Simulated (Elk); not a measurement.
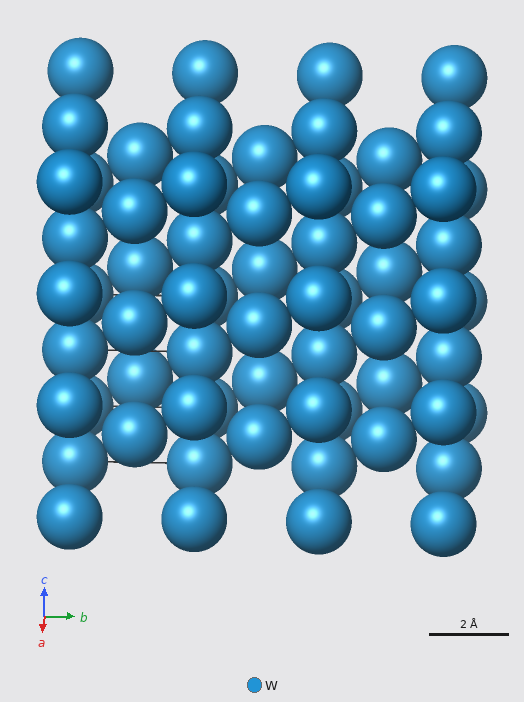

Figure 1. The input geometry (spheres-only view of the cell 2 times as large as that of the calculation, set on its symmetry axes, repeated 2 × 3 × 3, seen at an oblique angle).

## W: single-point calculation

- system: W (Im-3m, 1 atom in the cell)
- method: DFT, PBEsol, all-electron APW+lo, Dirac cores, scalar-relativistic bands; ground state, no spin polarisation (Elk 11.2.3 (patched build))

The structure derives from an entry of the Crystallography Open Database. It belongs to a series of runs on one base structure; here: swidth = 0.01.

Input file (elk.in):
```
tasks
  0

xctype
  22

rgkmax
  7.5

gmaxvr
  14.0

lmaxapw
  9

lmaxo
  7

lmaxi
  2

nrmtscf
  1.5

lradstp
  4

nempty
  5

epspot
  1e-06

epsengy
  0.0001

maxscl
  150

swidth
  0.01

sppath
  './'

avec
  -2.99019868467 2.99019868467 2.99019868467
  2.99019868467 -2.99019868467 2.99019868467
  2.99019868467 2.99019868467 -2.99019868467

atoms
  1
  'W.in'
  1
  0.000000000000 0.000000000000 0.000000000000   0.000 0.000 0.000

ngridk
  12 12 12
```

Run on 1 thread of AMD EPYC (Zen 3), 16 GiB of memory available, shared host.

Command:
```bash
OMP_NUM_THREADS=1 elk
```

Standard output:
```
┌─────────────────────────────────┐
│ Elk code version 11.2.3 started │
└─────────────────────────────────┘

Info(readinput): the functional depends on the density's gradient
 twice the muffin-tin radial points are taken where nrmtscf is not given

┌──────────────────┐
│ Current task : 0 │
└──────────────────┘

┌──────────────────┐
│ Elk code stopped │
└──────────────────┘
```

INFO.OUT (set-up, first and last loops):
```
┌─────────────────────────┐
│ Elk code version 11.2.3 │
└─────────────────────────┘

All units are atomic (Hartree, Bohr, etc.)

┌─────────────────────────────────────────────────┐
│ Ground-state run starting from atomic densities │
└─────────────────────────────────────────────────┘

Lattice vectors :
  -2.990198685       2.990198685       2.990198685
   2.990198685      -2.990198685       2.990198685
   2.990198685       2.990198685      -2.990198685

Reciprocal lattice vectors :
 -0.2123030796E-16   1.050630070       1.050630070
   1.050630070     -0.2123030796E-16   1.050630070
   1.050630070       1.050630070     -0.2123030796E-16

Unit cell volume      :    106.9449125
Brillouin zone volume :    2.319420415

Muffin-tin inner radius fraction :   0.1000000000E-01

Nuclei treated as point charges

Species : 1 (W)
 parameters loaded from : W.in
 name : tungsten
 nuclear charge    :   -74.00000000
 electronic charge :    74.00000000
 atomic mass :    335119.8193
 muffin-tin radius :    2.380000000
 number of radial points in muffin-tin :   1049
 inner part over the whole radius :   0.9947706319E-02
 number on inner part of muffin-tin    :    757
 approximate nuclear radius :   0.1010025921E-03
 number of mesh points to nuclear radius :    411
 atomic positions (lattice), magnetic fields (Cartesian) :
  1 :   0.00000000  0.00000000  0.00000000    0.00000000  0.00000000  0.00000000

Total number of atoms per unit cell :    1
Total muffin-tin volume :    56.47022010
 ratio of muffin-tin to unit cell volume :   0.5280309157

Spin treatment :
 spin-unpolarised

Number of Bravais lattice symmetries :   48
Number of crystal symmetries         :   48
Crystal has inversion symmetry
Real symmetric eigensolver will be used

k-point grid :     12    12    12
k-point offset :    0.000000000       0.000000000       0.000000000
k-point set is reduced with full crystal symmetry group
Total number of k-points :       72

Muffin-tin radius times maximum |G+k| :    7.500000000
 using average radius
Maximum |G+k| for APW functions       :    3.151260504
Maximum (1/2)|G+k|²                   :    4.965221383
Maximum |G| for potential and density :    14.00000000
Constant for pseudocharge density :    8
 order of it for each species :   15
 order of it for pair densities of each species (exact exchange by exxq0 0: 16) :   11
Radial integration step length :    4

G-vector grid sizes :     24    24    24
Number of G-vectors :     4921

Maximum angular momentum used for
 APW functions            :    9
 outer part of muffin-tin :    7
 inner part of muffin-tin :    2

Total nuclear charge    :   -74.00000000
Total core charge       :    46.00000000
Total valence charge    :    28.00000000
Total excess charge     :    0.000000000
Total electronic charge :    74.00000000

Effective Wigner radius, rₛ :   0.7013690545

Number of empty states         :      5
Total number of valence states :     20
Total number of core states    :     46

Third-order local-orbitals added for an l without core states : T
Total number of local-orbitals :     39

Exchange-correlation functional :     22     0     0
 PBEsol, Phys. Rev. Lett. 100, 136406 (2008)
 gradient requirement :    1
 generalised gradient approximation (GGA)

Smearing type :    3
 Fermi-Dirac
Smearing width :   0.1000000000E-01
Effective electronic temperature (K) :    3157.750248

Mixing type :    3
 Broyden mixing, J. Phys. A: Math. Gen. 17, L317 (1984)

Kohn-Sham potential initialised from atomic data

┌──────────────────────────────┐
│ Self-consistent loop started │
└──────────────────────────────┘

┌─────────────────┐
│ Loop number : 1 │
└─────────────────┘

Energies :
 Fermi                       :     0.38376483093338
 sum of occupied eigenvalues :     -9890.7810181760
 electron kinetic            :      18201.253205057
 core electron kinetic       :      17565.700758577
 Coulomb                     :     -34042.763001668
 Coulomb potential           :     -27672.595042486
 nuclear-nuclear             :     -1666.1470082772
 electron-nuclear            :     -37118.584933962
 Hartree                     :      4741.9689405705
 Madelung                    :     -20206.465480426
 xc potential                :     -419.43918074767
 exchange                    :     -315.31243295458
 correlation                 :     -5.0455923099731
 electron entropic           :    -0.40234216079486E-02
 total energy                :     -16161.871845297

Charges :
 core                        :    46.00000000
 valence                     :    28.00000000
 interstitial                :    2.514375351
 muffin-tins (core leakage)
  species : 1 (W)
   atom 1                    :    71.48562465     (  0.1783555717E-05)
 total in muffin-tins        :    71.48562465
 total calculated charge     :    74.00027590
 total charge                :    74.00000000
 error                       :   0.2759039530E-03

[... loops left out ...]

┌──────────────────┐
│ Loop number : 15 │
└──────────────────┘

Energies :
 Fermi                       :     0.54698950623961
 sum of occupied eigenvalues :     -9883.6227962201
 electron kinetic            :      18207.235206823
 core electron kinetic       :      17566.504685952
 Coulomb                     :     -34048.010215903
 Coulomb potential           :     -27668.582478101
 nuclear-nuclear             :     -1666.1470082772
 electron-nuclear            :     -37133.364592065
 Hartree                     :      4751.5013844393
 Madelung                    :     -20213.718976853
 xc potential                :     -422.27552494192
 exchange                    :     -315.57289943013
 correlation                 :     -5.0471755865384
 electron entropic           :    -0.46045401396683E-02
 total energy                :     -16161.399688637

Charges :
 core                        :    46.00000000
 valence                     :    28.00000000
 interstitial                :    2.387061130
 muffin-tins (core leakage)
  species : 1 (W)
   atom 1                    :    71.61293887     (  0.1614333229E-05)
 total in muffin-tins        :    71.61293887
 total calculated charge     :    74.00027324
 total charge                :    74.00000000
 error                       :   0.2732419565E-03

┌──────────────────────────────┐
│ Self-consistent loop stopped │
└──────────────────────────────┘

Wrote STATE.OUT
```

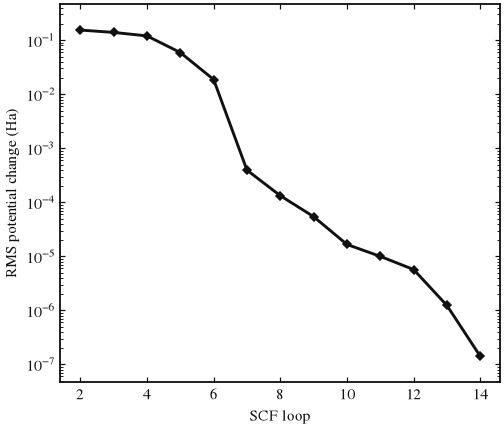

Figure 2. Convergence of the self-consistent field: RMS potential change against the SCF loop. The residual falls at every step.

Results in brief:

```csv
quantity,value
outcome,converged
space group (tolerance 0.01 Å),Im-3m (229)
total energy,−16161.399689 hartree
Fermi energy,0.546990 hartree
wall time,8 s
peak memory,0.05 GiB
```

Notes:

Settings chosen away from the usual ones: swidth = 0.01. These settings are looser than, or depart from, a standard set-up, so the numbers are not reference values for this system. Spin–orbit coupling is left out, which matters for W.
